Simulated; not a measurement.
# Geometry relaxation of InSb (part 1 of 2)

InSb (Pmm2, 2 atoms in the cell), computed with DFT PBE, scalar-relativistic, plane waves, PAW, no spin polarisation.

The structure derives from an entry of the Crystallography Open Database.

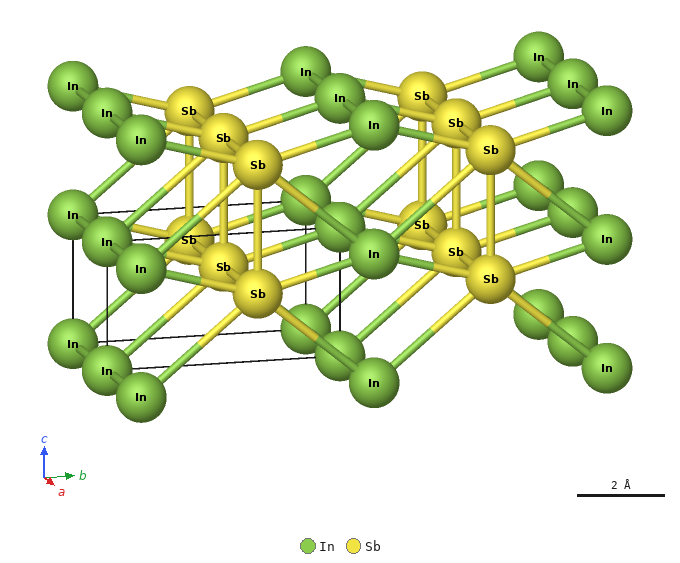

Fig. 1: The input geometry (ball-and-stick view of the cell of the calculation, repeated 2 × 2 × 2, seen slightly off an axis). An atom can appear more than once, as a periodic image.

**Input file**
```yaml
crystal:
  lattice:
    - [2.9190008482, 0.0, 0.0]
    - [0.0, 5.6180016324, 0.0]
    - [0.0, 0.0, 3.0660008908]
  atoms:
    - { symbol: In, position: [0.0, 0.0, 0.0] }
    - { symbol: Sb, position: [0.0, 0.5, 0.75] }
basis:
  ecutwfc: 420
  ecutrho_ratio: 4
kpoints:
  mp_grid: { grid: [8, 4, 8] }
hamiltonian:
  xc: pbe
scf:
  occupations: { method: gaussian, width: 0.05 }
output:
  forces: true
  stress: true
  eigenvalues: true
relax:
  f_tol: 0.015
  max_steps: 40
  cell: { stress_tol: 0.15, fix: [volume] }
```

Run as:
```bash
dft run input.yaml --threads 4 --pin off --max-ram 8192MiB --backend cpu --events-out ev --progress --plain --runs-dir out
```

**The program's output**
```
Engine: dft, aarch64-unknown-linux-gnu
Pseudopotentials: kind: paw
Pseudopotential: In, paw, valence charge 13, recommended cutoff 420 eV (normal), In.paw
Pseudopotential: Sb, paw, valence charge 15, recommended cutoff 420 eV (normal), Sb.paw
Functional definition: PBE
  parameter kappa = 0.804
  parameter beta = 0.06672455060314922
  exchange = pbe_x(kappa = kappa, mu = beta*pi^2/3)
  correlation = pbe_c(beta = beta)
Crystal: 2 atoms, lattice volume = 50.279 Å³
Basis set: ecut = 420 eV, 977 PW (Γ), exchange–correlation on 40×80×48 points (8 copies of the dense FFT grid, shifted against one another)
Bands: 18, of which v1, the nominal top of the filled ones, is band 14 counted from 1 (13 counted from 0)
Symmetry: 4 space group operations
Space group: Pmm2 (ITA 25), of the structure as read, at distance tolerance 3.7e-5 Å
k-points: 75 of 256 (time reversal used)
Non-local potential: In, projectors of the file, l = 0: 2, l = 1: 2, l = 2: 2, l = 3: 2
Non-local potential: Sb, projectors of the file, l = 0: 2, l = 1: 2, l = 2: 2, l = 3: 2
PAW form: soft (Blöchl's): semilocal exchange-correlation on the pseudo side does not see the compensation charge
PAW one-centre angular grid: In, 590 points (default); XC on 64 Gauss nodes
PAW one-centre angular grid: Sb, 590 points (default); XC on 64 Gauss nodes
Initial density: superposition of atomic densities (neutral atoms: chi_scale 0, normalization atom), corrected by the library's trained network
Initial wavefunctions: pseudopotential atomic-orbital guess
Functional: x = pbe(κ = 0.804, μ = 0.2195149727645171), c = pbe(β = 0.06672455060314922)
SCF iter   1: F=—  HF=-12081.965751 eV  |F-HF|=—  |Δ(HF+E_count)|=         —  Δρ=1.78e-3  dr2=2.20e-3  ethr=1.77e-3  ⟨swp⟩=6.0  Hψ=6872  notcnv=0
preconditioner: auto → Kerker (q_TF=auto, 2.475 Å⁻¹)  [metal: Δε(μ)=0.019 eV  Ē_g=14.443 eV  σ=0.050 eV  W_gap=0.22  n_scr=16 (ndim 8)  ℏωp=22.2 eV  f_vac=0.000  D(μ)=1.51/eV (n_scr^D=8)]
SCF iter   2: F=—  HF=-12081.963836 eV  |F-HF|=—  |Δ(HF+E_count)|=   1.91e-3  Δρ=1.22e-3  dr2=1.16e-3  ethr=7.86e-6  ⟨swp⟩=2.0  Hψ=2812  notcnv=0
SCF iter   3: F=—  HF=-12081.963629 eV  |F-HF|=—  |Δ(HF+E_count)|=   2.07e-4  Δρ=6.92e-4  dr2=1.59e-4  ethr=4.13e-6  ⟨swp⟩=2.0  Hψ=2359  notcnv=0
SCF iter   4: F=—  HF=-12081.963558 eV  |F-HF|=—  |Δ(HF+E_count)|=   7.14e-5  Δρ=3.54e-4  dr2=4.00e-5  ethr=5.67e-7  ⟨swp⟩=2.7  Hψ=2407  notcnv=0
SCF iter   5: F=—  HF=-12081.963540 eV  |F-HF|=—  |Δ(HF+E_count)|=   1.81e-5  Δρ=7.01e-5  dr2=2.61e-6  ethr=1.43e-7  ⟨swp⟩=2.0  Hψ=2353  notcnv=0
SCF iter   6: F=—  HF=-12081.963540 eV  |F-HF|=—  |Δ(HF+E_count)|=   2.56e-7  Δρ=2.06e-5  dr2=1.93e-7  ethr=9.32e-9  ⟨swp⟩=2.1  Hψ=2022  notcnv=0
SCF iter   7: F=-12081.963540 eV  HF=-12081.963540 eV  |F-HF|=4.72e-8  |Δ(HF+E_count)|=   3.15e-8  Δρ=1.22e-5  dr2=4.93e-8  ethr=3.57e-10  ⟨swp⟩=5.1  Hψ=4918  notcnv=0
SCF 1 converged in 7 iterations: F = -12081.963540 eV  dr2 = 4.93e-8
  greatest PAW one-centre occupation: 0.996 electrons in one spin orbital (limit 2), on the Sb atom at site 1 (counted from 0), in its partial waves of l = 2
relax step   1: F+E_penalty+E_count = -12081.96353951 eV  Δ(F+E_penalty+E_count) = +0.000e0 eV  max|allowed force component| = 1.958e-1 eV/Å  Δτ_max = 0.0000 Å  P = +9.374 GPa  Ω = 50.279 Å³  fix = [volume]  reactions: volume +9.374 GPa  (7 SCF iters, dr2 threshold 1.00e-7 eV, accepted)
Basis set: ecut = 420 eV, 959 PW (Γ), exchange–correlation on 40×80×48 points (8 copies of the dense FFT grid, shifted against one another)
Initial density: handed on by an earlier stage of this run
Initial wavefunctions: those handed on with the density
iter 1 solved again at ethr=4.80e-5 eV; its pass at ethr=3.10e-3 eV (dr2=1.34e-2 eV) is discarded
SCF iter   1: F=—  HF=-12082.013974 eV  |F-HF|=—  |Δ(HF+E_count)|=         —  Δρ=6.89e-3  dr2=1.37e-2  ethr=4.80e-5  ⟨swp⟩=2.0  Hψ=8822  notcnv=0
preconditioner: auto → Kerker (q_TF=auto, 2.475 Å⁻¹)  [metal: Δε(μ)=0.024 eV  Ē_g=14.427 eV  σ=0.050 eV  W_gap=0.27  n_scr=16 (ndim 8)  ℏωp=22.2 eV  f_vac=0.000  D(μ)=1.49/eV (n_scr^D=8)]
SCF iter   2: F=—  HF=-12082.012111 eV  |F-HF|=—  |Δ(HF+E_count)|=   1.86e-3  Δρ=3.80e-3  dr2=4.85e-3  ethr=4.80e-5  ⟨swp⟩=1.8  Hψ=1661  notcnv=0
SCF iter   3: F=—  HF=-12082.011812 eV  |F-HF|=—  |Δ(HF+E_count)|=   2.99e-4  Δρ=6.71e-4  dr2=2.45e-4  ethr=1.73e-5  ⟨swp⟩=2.0  Hψ=2236  notcnv=0
SCF iter   4: F=—  HF=-12082.011808 eV  |F-HF|=—  |Δ(HF+E_count)|=   3.97e-6  Δρ=1.41e-4  dr2=1.27e-5  ethr=8.75e-7  ⟨swp⟩=1.9  Hψ=1640  notcnv=0
SCF iter   5: F=—  HF=-12082.011807 eV  |F-HF|=—  |Δ(HF+E_count)|=   1.96e-6  Δρ=4.41e-5  dr2=1.17e-6  ethr=4.53e-8  ⟨swp⟩=2.0  Hψ=1993  notcnv=0
SCF iter   6: F=-12082.011807 eV  HF=-12082.011807 eV  |F-HF|=2.02e-8  |Δ(HF+E_count)|=   1.09e-7  Δρ=1.31e-5  dr2=8.34e-8  ethr=7.14e-10  ⟨swp⟩=6.5  Hψ=6263  notcnv=0
SCF 2 converged in 6 iterations: F = -12082.011807 eV  dr2 = 8.34e-8
relax step   2: F+E_penalty+E_count = -12082.01180661 eV  Δ(F+E_penalty+E_count) = -4.827e-2 eV  max|allowed force component| = 9.053e-2 eV/Å  Δτ_max = 0.1589 Å  P = +8.615 GPa  Ω = 50.279 Å³  energy of the carried Pulay correction = +1.411e-17 eV  fix = [volume]  reactions: volume +8.615 GPa  (6 SCF iters, dr2 threshold 2.00e-7 eV, accepted)
Basis set: ecut = 420 eV, 973 PW (Γ), exchange–correlation on 40×80×48 points (8 copies of the dense FFT grid, shifted against one another)
iter 1 solved again at ethr=2.81e-5 eV; its pass at ethr=3.10e-3 eV (dr2=7.88e-3 eV) is discarded
SCF iter   1: F=—  HF=-12082.059754 eV  |F-HF|=—  |Δ(HF+E_count)|=         —  Δρ=5.20e-3  dr2=7.66e-3  ethr=2.81e-5  ⟨swp⟩=2.0  Hψ=8818  notcnv=0
preconditioner: auto → Kerker (q_TF=auto, 2.475 Å⁻¹)  [metal: Δε(μ)=0.048 eV  Ē_g=14.394 eV  σ=0.050 eV  W_gap=0.46  n_scr=16 (ndim 8)  ℏωp=22.2 eV  f_vac=0.000  D(μ)=0.75/eV (n_scr^D=2)]
SCF iter   2: F=—  HF=-12082.058840 eV  |F-HF|=—  |Δ(HF+E_count)|=   9.14e-4  Δρ=2.98e-3  dr2=2.89e-3  ethr=2.74e-5  ⟨swp⟩=1.0  Hψ=1350  notcnv=0
SCF iter   3: F=—  HF=-12082.058565 eV  |F-HF|=—  |Δ(HF+E_count)|=   2.74e-4  Δρ=4.26e-4  dr2=1.01e-4  ethr=1.03e-5  ⟨swp⟩=2.0  Hψ=1958  notcnv=0
SCF iter   4: F=—  HF=-12082.058557 eV  |F-HF|=—  |Δ(HF+E_count)|=   8.49e-6  Δρ=1.20e-4  dr2=8.37e-6  ethr=3.60e-7  ⟨swp⟩=2.5  Hψ=2291  notcnv=0
SCF iter   5: F=—  HF=-12082.058558 eV  |F-HF|=—  |Δ(HF+E_count)|=   1.05e-6  Δρ=3.72e-5  dr2=1.10e-6  ethr=2.99e-8  ⟨swp⟩=2.5  Hψ=1991  notcnv=0
SCF iter   6: F=-12082.058558 eV  HF=-12082.058558 eV  |F-HF|=1.31e-8  |Δ(HF+E_count)|=   7.56e-8  Δρ=1.07e-5  dr2=7.88e-8  ethr=7.14e-10  ⟨swp⟩=6.2  Hψ=6116  notcnv=0
SCF 3 converged in 6 iterations: F = -12082.058558 eV  dr2 = 7.88e-8
relax step   3: F+E_penalty+E_count = -12082.05855808 eV  Δ(F+E_penalty+E_count) = -4.675e-2 eV  max|allowed force component| = 6.868e-2 eV/Å  Δτ_max = 0.1140 Å  P = +7.760 GPa  Ω = 50.279 Å³  fix = [volume]  reactions: volume +7.760 GPa  (6 SCF iters, dr2 threshold 2.00e-7 eV, accepted)
Basis set: ecut = 420 eV, 1003 PW (Γ), exchange–correlation on 40×80×48 points (8 copies of the dense FFT grid, shifted against one another)
iter 1 solved again at ethr=7.47e-5 eV; its pass at ethr=3.10e-3 eV (dr2=2.09e-2 eV) is discarded
SCF iter   1: F=—  HF=-12082.091035 eV  |F-HF|=—  |Δ(HF+E_count)|=         —  Δρ=8.96e-3  dr2=2.12e-2  ethr=7.47e-5  ⟨swp⟩=1.7  Hψ=8984  notcnv=0
preconditioner: auto → none  [insulator: Δε(μ)=0.072 eV  Ē_g=14.383 eV  σ=0.050 eV  W_gap=0.69  n_scr=16 (ndim 8)  ℏωp=22.2 eV  f_vac=0.000  D(μ)=0.65/eV (n_scr^D=2)  ε∞_Penn≈3.4]
SCF iter   2: F=—  HF=-12082.088304 eV  |F-HF|=—  |Δ(HF+E_count)|=   2.73e-3  Δρ=3.88e-3  dr2=4.10e-3  ethr=7.47e-5  ⟨swp⟩=2.0  Hψ=2258  notcnv=0
SCF iter   3: F=—  HF=-12082.088933 eV  |F-HF|=—  |Δ(HF+E_count)|=   6.28e-4  Δρ=1.19e-3  dr2=1.85e-3  ethr=1.46e-5  ⟨swp⟩=1.9  Hψ=1637  notcnv=0
SCF iter   4: F=—  HF=-12082.088599 eV  |F-HF|=—  |Δ(HF+E_count)|=   3.33e-4  Δρ=4.22e-4  dr2=2.63e-4  ethr=6.60e-6  ⟨swp⟩=1.9  Hψ=1518  notcnv=0
SCF iter   5: F=—  HF=-12082.088548 eV  |F-HF|=—  |Δ(HF+E_count)|=   5.13e-5  Δρ=1.07e-4  dr2=8.20e-6  ethr=9.40e-7  ⟨swp⟩=1.9  Hψ=1524  notcnv=0
SCF iter   6: F=—  HF=-12082.088542 eV  |F-HF|=—  |Δ(HF+E_count)|=   5.79e-6  Δρ=2.03e-5  dr2=1.20e-7  ethr=7.14e-10  ⟨swp⟩=5.0  Hψ=6958  notcnv=0
SCF iter   7: F=-12082.088542 eV  HF=-12082.088542 eV  |F-HF|=1.31e-10  |Δ(HF+E_count)|=   3.46e-8  Δρ=4.24e-6  dr2=4.51e-9  ethr=4.29e-10  ⟨swp⟩=3.0  Hψ=5236  notcnv=0
SCF 4 converged in 7 iterations: F = -12082.088542 eV  dr2 = 4.51e-9
relax step   4: F+E_penalty+E_count = -12082.08854224 eV  Δ(F+E_penalty+E_count) = -2.998e-2 eV  max|allowed force component| = 1.230e-1 eV/Å  Δτ_max = 0.1954 Å  P = +7.462 GPa  Ω = 50.279 Å³  energy of the carried Pulay correction = +5.081e-16 eV  fix = [volume]  reactions: volume +7.462 GPa  (7 SCF iters, dr2 threshold 2.00e-7 eV, accepted)
Basis set: ecut = 420 eV, 989 PW (Γ), exchange–correlation on 40×80×48 points (8 copies of the dense FFT grid, shifted against one another)
iter 1 solved again at ethr=4.70e-5 eV; its pass at ethr=3.10e-3 eV (dr2=1.31e-2 eV) is discarded
SCF iter   1: F=—  HF=-12082.095024 eV  |F-HF|=—  |Δ(HF+E_count)|=         —  Δρ=7.27e-3  dr2=1.31e-2  ethr=4.70e-5  ⟨swp⟩=1.6  Hψ=8797  notcnv=0
preconditioner: auto → none  [insulator: Δε(μ)=0.126 eV  Ē_g=14.385 eV  σ=0.050 eV  W_gap=0.61  n_scr=16 (ndim 8)  ℏωp=22.2 eV  f_vac=0.000  D(μ)=0.78/eV (n_scr^D=2)  ε∞_Penn≈3.4]
SCF iter   2: F=—  HF=-12082.093295 eV  |F-HF|=—  |Δ(HF+E_count)|=   1.73e-3  Δρ=3.06e-3  dr2=2.38e-3  ethr=4.70e-5  ⟨swp⟩=2.0  Hψ=2267  notcnv=0
SCF iter   3: F=—  HF=-12082.093607 eV  |F-HF|=—  |Δ(HF+E_count)|=   3.12e-4  Δρ=8.69e-4  dr2=3.96e-4  ethr=8.50e-6  ⟨swp⟩=1.5  Hψ=1408  notcnv=0
SCF iter   4: F=—  HF=-12082.093604 eV  |F-HF|=—  |Δ(HF+E_count)|=   2.62e-6  Δρ=2.78e-4  dr2=1.81e-4  ethr=1.42e-6  ⟨swp⟩=2.1  Hψ=1928  notcnv=0
SCF iter   5: F=—  HF=-12082.093556 eV  |F-HF|=—  |Δ(HF+E_count)|=   4.89e-5  Δρ=6.13e-5  dr2=9.60e-7  ethr=6.45e-7  ⟨swp⟩=1.9  Hψ=1516  notcnv=0
SCF iter   6: F=-12082.093556 eV  HF=-12082.093556 eV  |F-HF|=1.09e-7  |Δ(HF+E_count)|=   4.13e-7  Δρ=1.43e-5  dr2=1.59e-7  ethr=7.14e-10  ⟨swp⟩=6.9  Hψ=6405  notcnv=0
SCF 5 converged in 6 iterations: F = -12082.093556 eV  dr2 = 1.59e-7
relax step   5: F+E_penalty+E_count = -12082.09355587 eV  Δ(F+E_penalty+E_count) = -5.014e-3 eV  max|allowed force component| = 8.696e-2 eV/Å  Δτ_max = 0.1537 Å  P = +7.411 GPa  Ω = 50.279 Å³  energy of the carried Pulay correction = +1.599e-16 eV  fix = [volume]  reactions: volume +7.411 GPa  (6 SCF iters, dr2 threshold 2.00e-7 eV, accepted)
iter 1 solved again at ethr=7.98e-6 eV; its pass at ethr=3.10e-3 eV (dr2=2.23e-3 eV) is discarded
SCF iter   1: F=—  HF=-12082.100262 eV  |F-HF|=—  |Δ(HF+E_count)|=         —  Δρ=3.04e-3  dr2=2.30e-3  ethr=7.98e-6  ⟨swp⟩=2.3  Hψ=8518  notcnv=0
preconditioner: auto → none  [insulator: Δε(μ)=0.114 eV  Ē_g=14.369 eV  σ=0.050 eV  W_gap=0.63  n_scr=16 (ndim 8)  ℏωp=22.2 eV  f_vac=0.000  D(μ)=0.83/eV (n_scr^D=2)  ε∞_Penn≈3.4]
SCF iter   2: F=—  HF=-12082.099937 eV  |F-HF|=—  |Δ(HF+E_count)|=   3.25e-4  Δρ=1.28e-3  dr2=4.17e-4  ethr=7.98e-6  ⟨swp⟩=2.0  Hψ=1804  notcnv=0
SCF iter   3: F=—  HF=-12082.099983 eV  |F-HF|=—  |Δ(HF+E_count)|=   4.60e-5  Δρ=3.71e-4  dr2=8.73e-5  ethr=1.49e-6  ⟨swp⟩=1.9  Hψ=1463  notcnv=0
SCF iter   4: F=—  HF=-12082.099980 eV  |F-HF|=—  |Δ(HF+E_count)|=   3.16e-6  Δρ=1.38e-4  dr2=4.49e-5  ethr=3.12e-7  ⟨swp⟩=2.2  Hψ=2045  notcnv=0
SCF iter   5: F=—  HF=-12082.099969 eV  |F-HF|=—  |Δ(HF+E_count)|=   1.12e-5  Δρ=2.68e-5  dr2=6.46e-7  ethr=1.60e-7  ⟨swp⟩=1.9  Hψ=1507  notcnv=0
SCF iter   6: F=-12082.099969 eV  HF=-12082.099969 eV  |F-HF|=9.12e-9  |Δ(HF+E_count)|=   4.40e-8  Δρ=5.16e-6  dr2=1.23e-8  ethr=7.14e-10  ⟨swp⟩=6.7  Hψ=6026  notcnv=0
SCF 6 converged in 6 iterations: F = -12082.099969 eV  dr2 = 1.23e-8
```

Cost: the PBE fixed-volume relaxation behind this (2 atoms in its input) needed 13 s (wall time) on 4 threads of Arm Neoverse V2, with a peak memory of 0.43 GiB. The host was shared with other jobs. The program was a development build.
